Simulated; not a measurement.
# The band structure of Cs₃Sn₂Br₇

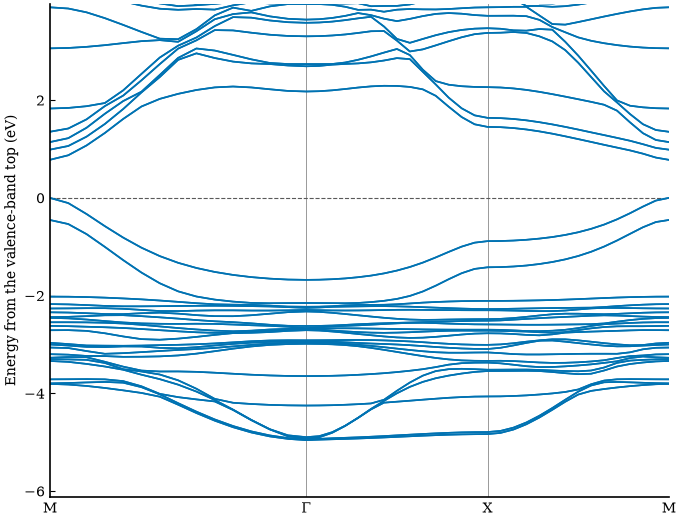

A slab with the composition Cs₃Sn₂Br₇, 11.9 Å thick, a = 5.839 Å in the plane. These bands were computed with PBE and spin–orbit coupling (a plane-wave cutoff of 420 eV and 6 × 6 × 1 k-points). Zero is the top of the valence band.

Both band edges lie at M on this path. The smallest gap on the path, 0.78 eV, is a vertical one to within 0.01 eV. The uppermost set of filled bands, 21 in number, spans 5.0 eV on these lines. Gaps from PBE tend to fall short of measured ones, often by a third or more.

| point | highest filled (eV) | lowest empty (eV) | difference (eV) |
| --- | --- | --- | --- |
| M | 0.00 | 0.78 | 0.78 |
| Γ | −1.68 | 2.18 | 3.85 |
| X | −0.89 | 1.45 | 2.34 |

The run (SCF, fields at the nuclei and bands, PBE, spin-orbit, Cs3Sn2Br7, 12 atoms, k-mesh 6×6×1, cutoff 420 eV) took 15 min on 4 threads of Arm Neoverse V1, shared host.
